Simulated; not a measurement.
## Atomic calculation for Bk³⁺

System: the berkelium ion Bk³⁺ in the configuration [Rn] 5f8 (5f5/2: 6, 5f7/2: 2).
Method: Dirac Kohn-Sham, PBE, spin-unpolarised, spherical densities, point nucleus (the in-house radial solver).

### Input
```
Z 97
configuration [Rn] 5f8
relativity Dirac
functional pbe,pbe
spin unpolarised
j_filling energy
nucleus point
c 137.035999084
```

Energies in input and log are in hartree, lengths in bohr.

Hardware: 1 CPU thread, shared host.

### Log
```
1s1/2   1   2.0000       -4852.31850540
2s1/2   1   2.0000        -925.64805880
2p1/2   1   2.0000        -893.65411136
2p3/2   1   4.0000        -709.81469021
3s1/2   1   2.0000        -238.31172467
3p1/2   1   2.0000        -223.85139192
3p3/2   1   4.0000        -180.89693497
3d3/2   1   4.0000        -158.65835448
3d5/2   1   6.0000        -150.23171161
4s1/2   1   2.0000         -63.31652167
4p1/2   1   2.0000         -56.71630589
4p3/2   1   4.0000         -45.21969038
4d3/2   1   4.0000         -34.92109916
4d5/2   1   6.0000         -32.85090982
4f5/2   1   6.0000         -19.28753406
4f7/2   1   8.0000         -18.72431778
5s1/2   1   2.0000         -15.16033940
5p1/2   1   2.0000         -12.50163280
5p3/2   1   4.0000          -9.61027710
5d3/2   1   4.0000          -5.75099455
5d5/2   1   6.0000          -5.32044674
5f5/2   1   6.0000          -1.18050316
5f7/2   1   2.0000          -1.12294201
6s1/2   1   2.0000          -3.00624821
6p1/2   1   2.0000          -2.21447574
6p3/2   1   4.0000          -1.73761090
Etot -32227.686625686903
Ekin 40874.26159649344
Encl -84399.45059694865
Eh 11825.866180257843
Exc -528.3638054895364
err 1.50687146814889e-08
it 15
```

### Orbitals

```tsv
orbital	occupation	energy (eV)	⟨r⟩ (bohr)	outer maximum (bohr)
1s	2	−132038.3	0.01257	0.00733
2s	2	−25188.2	0.05193	0.0446
2p1/2	2	−24317.6	0.04175	0.0314
2p3/2	4	−19315.0	0.05271	0.0410
3s	2	−6484.8	0.1356	0.126
3p1/2	2	−6091.3	0.1270	0.117
3p3/2	4	−4922.5	0.1467	0.136
3d3/2	4	−4317.3	0.1261	0.104
3d5/2	6	−4088.0	0.1317	0.109
4s	2	−1722.9	0.2933	0.281
4p1/2	2	−1543.3	0.2909	0.276
4p3/2	4	−1230.5	0.3288	0.312
4d3/2	4	−950.252	0.3234	0.299
4d5/2	6	−893.919	0.3344	0.309
4f5/2	6	−524.841	0.3190	0.260
4f7/2	8	−509.515	0.3243	0.264
5s	2	−412.534	0.6013	0.575
5p1/2	2	−340.187	0.6218	0.589
5p3/2	4	−261.509	0.7019	0.662
5d3/2	4	−156.493	0.7732	0.705
5d5/2	6	−144.777	0.8008	0.728
6s	2	−81.804	1.316	1.21
6p1/2	2	−60.259	1.459	1.31
6p3/2	4	−47.283	1.693	1.51
5f5/2	6	−32.123	1.151	0.884
5f7/2	2	−30.557	1.184	0.901
```

### Slater integrals of the outer shells (hartree)

```csv
integral,value
"F0(5f7/2,5f7/2)",0.7704
"F2(5f7/2,5f7/2)",0.3804
"F4(5f7/2,5f7/2)",0.2475
"F6(5f7/2,5f7/2)",0.1813
"F0(5f7/2,5f5/2)",0.7808
"F2(5f7/2,5f5/2)",0.3858
"F4(5f7/2,5f5/2)",0.2511
"F6(5f7/2,5f5/2)",0.1840
"G0(5f7/2,5f5/2)",0.7787
"G2(5f7/2,5f5/2)",0.3853
"G4(5f7/2,5f5/2)",0.2508
"G6(5f7/2,5f5/2)",0.1839
"F0(5f7/2,6p3/2)",0.6031
"F2(5f7/2,6p3/2)",0.2630
```

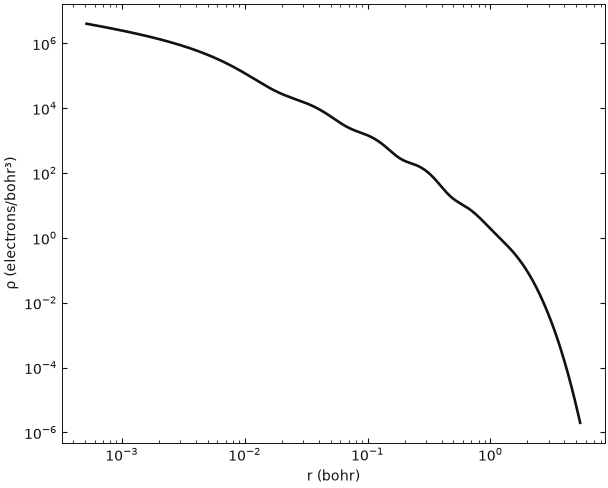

*The electron density ρ(r) on a logarithmic scale.*

The density falls from 4.1×10⁶ electrons/bohr³ at the inner end (r = 0.00052 bohr) to 0.001 at r = 3.42 bohr, a common measure of the size of an atom or ion. The steps in the slope mark the shells; the radial density has its minima at 0.017, 0.069 and 0.19 bohr.

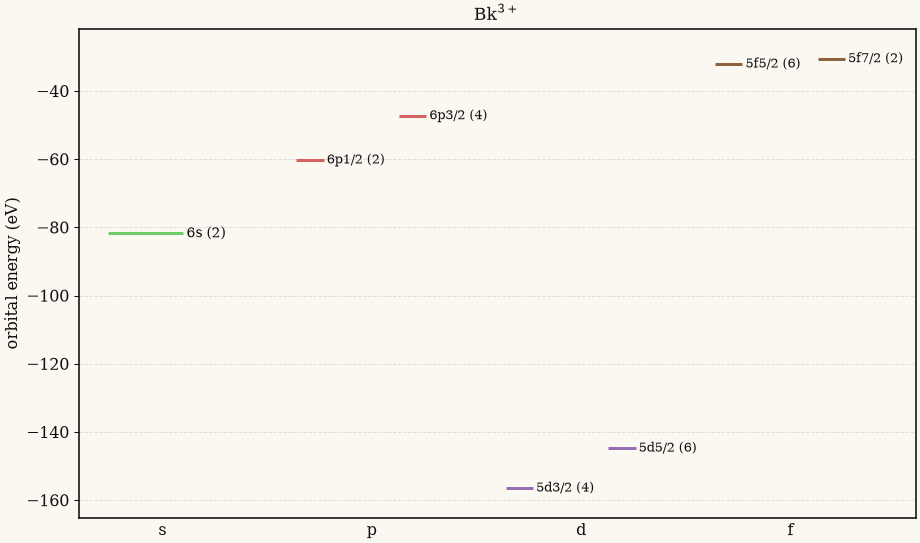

*The outer levels are drawn by angular momentum (occupations in brackets, the lower j at the left of each column).*

The highest occupied level is 5f7/2 at −30.6 eV. The highest 4 occupied levels, from the top down, are 5f7/2 (−30.6 eV), 5f5/2 (−32.1 eV), 6p3/2 (−47.3 eV), 6p1/2 (−60.3 eV). Spin-orbit splittings: 5f 1.57 eV, 6p 13.0 eV, 5d 11.7 eV.

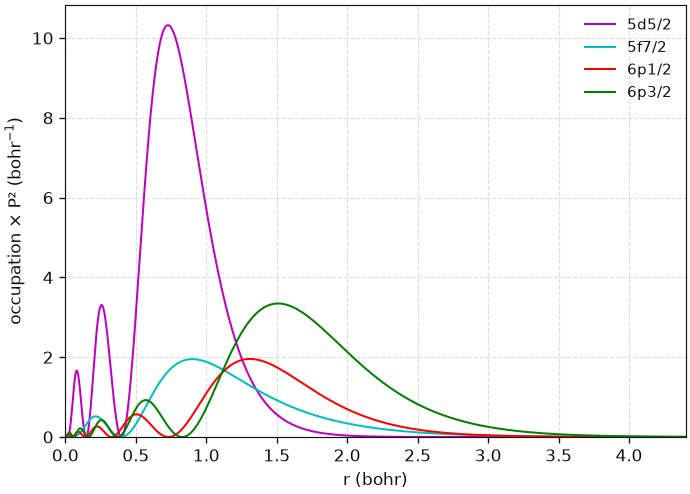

*The radial probability densities P² (large components) of 5f7/2, 6p1/2, 6p3/2 and 5d5/2, each times its occupation.*

5d5/2: outer maximum at 0.728 bohr, ⟨r⟩ = 0.801 bohr, 2 nodes, eigenvalue −144.8 eV; 5f7/2: outer maximum at 0.901 bohr, ⟨r⟩ = 1.18 bohr, 1 node, eigenvalue −30.6 eV; 6p1/2: outer maximum at 1.31 bohr, ⟨r⟩ = 1.46 bohr, 4 nodes, eigenvalue −60.3 eV; 6p3/2: outer maximum at 1.51 bohr, ⟨r⟩ = 1.69 bohr, 4 nodes, eigenvalue −47.3 eV. The innermost lobes are too small to be seen at this scale.

### Summary

```
                       quantity                value
                        outcome            converged
                   total energy  −32227.6866 hartree
                 kinetic energy   40874.2616 hartree
        electron–nucleus energy  −84399.4506 hartree
                 Hartree energy   11825.8662 hartree
    exchange–correlation energy  −528.363805 hartree
radius at density 0.001 e/bohr³            3.42 bohr
                 SCF iterations                   15
```

Cost: the run behind this needed 0.24 s of wall time on one thread (processor not recorded).
